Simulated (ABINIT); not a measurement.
## Run report: AlNi, single-point calculation

The run: single-point calculation of AlNi (Pm-3m, 2 atoms in the cell). Method and program: Kohn-Sham DFT of a periodic cell, PBE, PseudoDojo NC SR PBE v0.4.1 standard, spin-polarised (ABINIT 10.8.3).

The structure derives from an entry of the Crystallography Open Database.

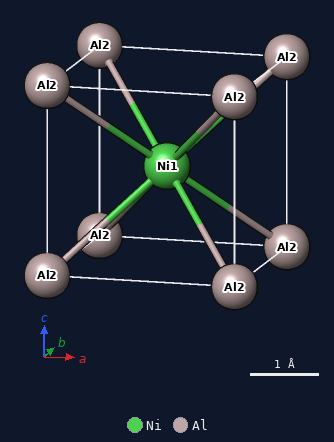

*The structure as given in the input (ball-and-stick view of the cell of the calculation, seen slightly off an axis; atoms are numbered from 1 in the order of the input). An atom can appear more than once, as a periodic image.*

The input
```
pp_dirpath "./"
pseudos "Ni.upf, Al.upf"

acell 5.4651839127 5.4651839127 5.4651839127
rprim
     1.0000000000     0.0000000000     0.0000000000
     0.0000000000     1.0000000000     0.0000000000
     0.0000000000     0.0000000000     1.0000000000
ntypat 2
znucl 28 13
natom 2
typat 1 2
xred
     0.5000000000     0.5000000000     0.5000000000
     0.0000000000     0.0000000000     0.0000000000
chkprim 0
chksymtnons 0
tolsym 1.0e-6

ecut 49.0

kptopt 1
ngkpt 7 7 7
nshiftk 1
shiftk 0.0 0.0 0.0

ixc 11

nband 15
occopt 3
tsmear 0.05 eV

nsppol 2
spinat
     0.0000000000     0.0000000000     1.0000000000
     0.0000000000     0.0000000000     0.0000000000

nstep 100
tolvrs 1.0e-10

iomode 3
prtwf 0
prtden 0
prteig 0
prtebands 0
```

Launched with:
```bash
mpirun --bind-to none -np 4 abinit run.abi > log 2>&1
```

Output
```
.Version 10.8.3 of ABINIT
 Symmetries : space group Pm -3 m (#221); Bravais cP (primitive cubic)
================================================================================
 Values of the parameters that define the memory need of the present run
     intxc =       0    ionmov =       0      iscf =       7    lmnmax =       6
     lnmax =       6     mgfft =      36  mpssoang =       3    mqgrid =    3001
     natom =       2  nloc_mem =       1    nspden =       2   nspinor =       1
    nsppol =       2      nsym =      48    n1xccc =    2501    ntypat =       2
    occopt =       3   xclevel =       2
       mpw =        2693          nfft =       46656          nkpt =          20
================================================================================
================================================================================

--------------------------------------------------------------------------------
------------- Echo of variables that govern the present computation ------------
--------------------------------------------------------------------------------
 -outvars: echo values of preprocessed input variables --------
            acell      5.4651839127E+00  5.4651839127E+00  5.4651839127E+00 Bohr
              amu      5.86900000E+01  2.69815390E+01
          chkprim           0
      chksymtnons           0
             ecut      4.90000000E+01 Hartree
              ixc          11
         kptrlatt        7    0    0      0    7    0      0    0    7
          kptrlen      3.82562874E+01
            natom           2
            nband          15
            ngfft          36      36      36
             nkpt          20
           nspden           2
           nsppol           2
            nstep         100
             nsym          48
           ntypat           2
           occopt           3
           prtden           0
        prtebands           0
           prteig           0
            prtwf           0
          spgroup         221
           spinat      0.0000000000E+00  0.0000000000E+00  1.0000000000E+00
                       0.0000000000E+00  0.0000000000E+00  0.0000000000E+00
           tolsym      1.00000000E-06
           tolvrs      1.00000000E-10
           tsmear      1.83746611E-03 Hartree
            typat      1  2
           xangst      1.4460253890E+00  1.4460253890E+00  1.4460253890E+00
                       0.0000000000E+00  0.0000000000E+00  0.0000000000E+00
            xcart      2.7325919563E+00  2.7325919563E+00  2.7325919563E+00
                       0.0000000000E+00  0.0000000000E+00  0.0000000000E+00
             xred      5.0000000000E-01  5.0000000000E-01  5.0000000000E-01
                       0.0000000000E+00  0.0000000000E+00  0.0000000000E+00
            znucl       28.00000   13.00000

================================================================================

 chkinp: Checking input parameters for consistency.

================================================================================
== DATASET  1 ==================================================================

--- !DatasetInfo
iteration_state: {dtset: 1, }
dimensions: {natom: 2, nkpt: 20, mband: 15, nsppol: 2, nspinor: 1, nspden: 2, mpw: 2693, }
cutoff_energies: {ecut:  49.0, pawecutdg:  -1.0, }
electrons: {nelect:   2.10000000E+01, charge:   0.00000000E+00, occopt:   3.00000000E+00, tsmear:   1.83746611E-03, }
meta: {optdriver: 0, ionmov: 0, optcell: 0, iscf: 7, paral_kgb: 0, }
...

 Exchange-correlation functional for the present dataset will be:
  GGA: Perdew-Burke-Ernzerhof functional - ixc=11
  J.P.Perdew, K.Burke, M.Ernzerhof, PRL 77, 3865 (1996)

 Real(R)+Recip(G) space primitive vectors, cartesian coordinates (Bohr,Bohr^-1):
 R(1)=  5.4651839  0.0000000  0.0000000  G(1)=  0.1829765  0.0000000  0.0000000
 R(2)=  0.0000000  5.4651839  0.0000000  G(2)=  0.0000000  0.1829765  0.0000000
 R(3)=  0.0000000  0.0000000  5.4651839  G(3)=  0.0000000  0.0000000  0.1829765
 Unit cell volume ucvol=  1.6323540E+02 bohr^3
 Angles (23,13,12)=  9.00000000E+01  9.00000000E+01  9.00000000E+01 degrees

 getcut: wavevector=  0.0000  0.0000  0.0000  ngfft=  36  36  36
         ecut(hartree)=     49.000   => boxcut(ratio)=   2.09042

--- Pseudopotential description ------------------------------------------------
- pspini: atom type   1  psp file is ./Ni.upf
12 -101130 2 -1 1372                          pspcod,pspxc,lmax,lloc,mmax
     nproj     2     2     2

- pspini: atom type   2  psp file is ./Al.upf
12 -101130 2 -1 1876                          pspcod,pspxc,lmax,lloc,mmax
     nproj     2     2     2

   4.96560829E+02                                ecore*ucvol(ha*bohr**3)
--------------------------------------------------------------------------------

================================================================================

--- !BeginCycle
iteration_state: {dtset: 1, }
solver: {iscf: 7, nstep: 100, nline: 4, wfoptalg: 0, }
tolerances: {tolvrs: 1.00E-10, }
...

     iter   Etot(hartree)      deltaE(h)  residm     vres2   difmagsph maxmagsph
 ETOT  1  -169.41825836705    -1.694E+02 4.450E-01 8.432E+02 1.851E-01 1.851E-01
 ETOT  2  -168.86245194685     5.558E-01 4.895E-02 1.122E+04 1.679E-01 1.717E-02
 ETOT  3  -169.88003585425    -1.018E+00 2.399E-02 2.468E+03 2.658E-02 4.375E-02
 ETOT  4  -169.90373908228    -2.370E-02 8.382E-03 2.259E+03 6.578E-04 4.441E-02
 ETOT  5  -170.14847805718    -2.447E-01 4.321E-03 6.190E+01 3.834E-03 4.058E-02
 ETOT  6  -170.15383265793    -5.355E-03 5.395E-03 2.971E+01 1.069E-02 2.988E-02
 ETOT  7  -170.15691999148    -3.087E-03 1.169E-03 7.397E-01 1.534E-02 1.454E-02
 ETOT  8  -170.15682830502     9.169E-05 3.146E-03 1.629E+00 5.841E-03 8.702E-03
 ETOT  9  -170.15696079931    -1.325E-04 6.136E-04 4.636E-01 6.152E-03 2.550E-03
 ETOT 10  -170.15699165468    -3.086E-05 1.233E-03 1.766E-01 1.792E-03 7.582E-04
 ETOT 11  -170.15701116084    -1.951E-05 1.880E-04 1.662E-03 7.926E-04 3.439E-05
 ETOT 12  -170.15701134007    -1.792E-07 3.517E-04 1.113E-04 1.890E-05 5.329E-05
 ETOT 13  -170.15701135275    -1.269E-08 5.028E-05 8.704E-09 4.920E-05 4.092E-06
 ETOT 14  -170.15701135276    -8.299E-12 9.117E-05 1.299E-10 3.839E-06 2.531E-07
 ETOT 15  -170.15701135276     4.263E-12 1.369E-05 4.979E-11 2.424E-08 2.608E-07

 At SCF step   15       vres2   =  4.98E-11 < tolvrs=  1.00E-10 =>converged.

 Cartesian components of stress tensor (hartree/bohr^3)
  sigma(1 1)=  7.33747507E-07  sigma(3 2)=  0.00000000E+00
  sigma(2 2)=  7.33747507E-07  sigma(3 1)=  0.00000000E+00
  sigma(3 3)=  7.33747507E-07  sigma(2 1)=  0.00000000E+00

--- !ResultsGS
iteration_state: {dtset: 1, }
comment   : Summary of ground state results
lattice_vectors:
- [  5.4651839,   0.0000000,   0.0000000, ]
- [  0.0000000,   5.4651839,   0.0000000, ]
- [  0.0000000,   0.0000000,   5.4651839, ]
lattice_lengths: [   5.46518,    5.46518,    5.46518, ]
lattice_angles: [ 90.000,  90.000,  90.000, ] # degrees, (23, 13, 12)
lattice_volume:   1.6323540E+02
convergence: {deltae:  4.263E-12, res2:  4.979E-11, residm:  1.369E-05, diffor: null, }
etotal    :  -1.70157011E+02
entropy   :   0.00000000E+00
fermie    :   3.74124526E-01
cartesian_stress_tensor: # hartree/bohr^3
- [  7.33747507E-07,   0.00000000E+00,   0.00000000E+00, ]
- [  0.00000000E+00,   7.33747507E-07,   0.00000000E+00, ]
- [  0.00000000E+00,   0.00000000E+00,   7.33747507E-07, ]
pressure_GPa:  -2.1588E-02
xred      :
- [  5.0000E-01,   5.0000E-01,   5.0000E-01, Ni]
- [  0.0000E+00,   0.0000E+00,   0.0000E+00, Al]
cartesian_forces: # hartree/bohr
- [ -0.00000000E+00,  -0.00000000E+00,  -0.00000000E+00, ]
- [ -0.00000000E+00,  -0.00000000E+00,  -0.00000000E+00, ]
force_length_stats: {min:   0.00000000E+00, max:   0.00000000E+00, mean:   0.00000000E+00, }
...

 Integrated electronic and magnetization densities in atomic spheres:
 ------------------------------------------------------------------------------------------------------------
 Radius=ratsph(iatom), smearing ratsm=  0.0000. Diff(up-dn)=approximate z local magnetic moment.
    Atom    Radius    up_density   dn_density  Total(up+dn)  Diff(up-dn)
    1 Ni   2.00000     8.224661     8.224661     16.449322    -0.000000
    2 Al   2.00000     0.477371     0.477371      0.954742     0.000000
 ------------------------------------------------------------------------------------------------------------
  Sum:                 8.702032     8.702032     17.404064    -0.000000
 Total magnetization (from the atomic spheres):               -0.000000
 Total magnetization (exact up - dn):                         -0.000000

================================================================================

 ----iterations are completed or convergence reached----

 Mean square residual over all n,k,spin=   86.717E-09; max=  13.695E-06
 reduced coordinates (array xred) for    2 atoms
       0.500000000000      0.500000000000      0.500000000000
       0.000000000000      0.000000000000      0.000000000000
 rms dE/dt=  0.0000E+00; max dE/dt=  0.0000E+00; dE/dt below (all hartree)
    1       0.000000000000      0.000000000000      0.000000000000
    2       0.000000000000      0.000000000000      0.000000000000

 cartesian coordinates (angstrom) at end:
    1      1.44602538901626     1.44602538901626     1.44602538901626
    2      0.00000000000000     0.00000000000000     0.00000000000000

 cartesian forces (hartree/bohr) at end:
    1     -0.00000000000000    -0.00000000000000    -0.00000000000000
    2     -0.00000000000000    -0.00000000000000    -0.00000000000000
 frms,max,avg= 0.0000000E+00 0.0000000E+00   0.000E+00  0.000E+00  0.000E+00 h/b

 cartesian forces (eV/Angstrom) at end:
    1     -0.00000000000000    -0.00000000000000    -0.00000000000000
    2     -0.00000000000000    -0.00000000000000    -0.00000000000000
 frms,max,avg= 0.0000000E+00 0.0000000E+00   0.000E+00  0.000E+00  0.000E+00 e/A
 length scales=  5.465183912700  5.465183912700  5.465183912700 bohr
              =  2.892050778033  2.892050778033  2.892050778033 angstroms
 Fermi (or HOMO) energy (hartree) =   0.37412   Average Vxc (hartree)=  -0.44428
 Magnetization (Bohr magneton)=  1.68132518E-07
 Total spin up =  1.04999999E+01   Total spin down =  1.05000001E+01
 Eigenvalues (hartree) for nkpt=  20  k points, SPIN UP:
 kpt#   1, nband= 15, wtk=  0.00292, kpt=  0.0000  0.0000  0.0000 (reduced coord)
  -3.42782   -1.97173   -1.97173   -1.97173   -0.03873    0.25234    0.25234    0.31366
   0.31366    0.31366    0.56789    0.56789    0.56789    0.66538    0.66538
      occupation numbers for kpt#   1
   1.00000    1.00000    1.00000    1.00000    1.00000    1.00000    1.00000    1.00000
   1.00000    1.00000    0.00000    0.00000    0.00000    0.00000    0.00000
 prteigrs : prtvol=0 or 1, do not print more k-points.

 Eigenvalues (hartree) for nkpt=  20  k points, SPIN DOWN:
 kpt#   1, nband= 15, wtk=  0.00292, kpt=  0.0000  0.0000  0.0000 (reduced coord)
  -3.42782   -1.97173   -1.97173   -1.97173   -0.03873    0.25234    0.25234    0.31366
   0.31366    0.31366    0.56789    0.56789    0.56789    0.66538    0.66538
      occupation numbers for kpt#   1
   1.00000    1.00000    1.00000    1.00000    1.00000    1.00000    1.00000    1.00000
   1.00000    1.00000    0.00000    0.00000    0.00000    0.00000    0.00000
 prteigrs : prtvol=0 or 1, do not print more k-points.

--- !EnergyTerms
iteration_state     : {dtset: 1, }
comment             : Components of total free energy in Hartree
kinetic             :  8.00020239063384E+01
hartree             :  6.42500395994985E+01
xc                  : -2.25884473658944E+01
Ewald energy        : -9.43636263578657E+01
psp_core            :  3.04199232203511E+00
local_psp           : -1.74372974231120E+02
non_local_psp       : -2.61257947235776E+01
internal            : -1.70156786850586E+02
'-kT*entropy'       : -2.24502172717404E-04
total_energy        : -1.70157011352759E+02
total_energy_eV     : -4.63020815838169E+03
band_energy         : -1.53806067063767E+01
...

 Cartesian components of stress tensor (hartree/bohr^3)
  sigma(1 1)=  7.33747507E-07  sigma(3 2)=  0.00000000E+00
  sigma(2 2)=  7.33747507E-07  sigma(3 1)=  0.00000000E+00
  sigma(3 3)=  7.33747507E-07  sigma(2 1)=  0.00000000E+00

-Cartesian components of stress tensor (GPa)         [Pressure= -2.1588E-02 GPa]
- sigma(1 1)=  2.15875970E-02  sigma(3 2)=  0.00000000E+00
- sigma(2 2)=  2.15875970E-02  sigma(3 1)=  0.00000000E+00
- sigma(3 3)=  2.15875970E-02  sigma(2 1)=  0.00000000E+00

== END DATASET(S) ==============================================================
================================================================================

 -outvars: echo values of variables after computation  --------
            acell      5.4651839127E+00  5.4651839127E+00  5.4651839127E+00 Bohr
           etotal     -1.7015701135E+02
            fcart     -0.0000000000E+00 -0.0000000000E+00 -0.0000000000E+00
                      -0.0000000000E+00 -0.0000000000E+00 -0.0000000000E+00
           strten      7.3374750719E-07  7.3374750719E-07  7.3374750719E-07
                       0.0000000000E+00  0.0000000000E+00  0.0000000000E+00
           xangst      1.4460253890E+00  1.4460253890E+00  1.4460253890E+00
                       0.0000000000E+00  0.0000000000E+00  0.0000000000E+00
             xred      5.0000000000E-01  5.0000000000E-01  5.0000000000E-01
                       0.0000000000E+00  0.0000000000E+00  0.0000000000E+00
 Calculation completed.
```

Summary

- outcome: converged
- space group (tolerance 0.01 Å): Pm-3m (221)
- electrons treated: 21
- free energy: −4630.2082 eV
- Fermi energy: 10.180 eV
- gap on the k-point mesh: none (metallic)
- net moment of the cell: 0.00 μB
- pressure: −0.02 GPa
- largest force (length of the vector): under 0.001 eV/Å
- hardware: 4 threads of Arm Neoverse V2, 24 GiB of memory available, shared host
- wall time: 16 s (CPU time 62 s)
- peak memory: 0.32 GiB
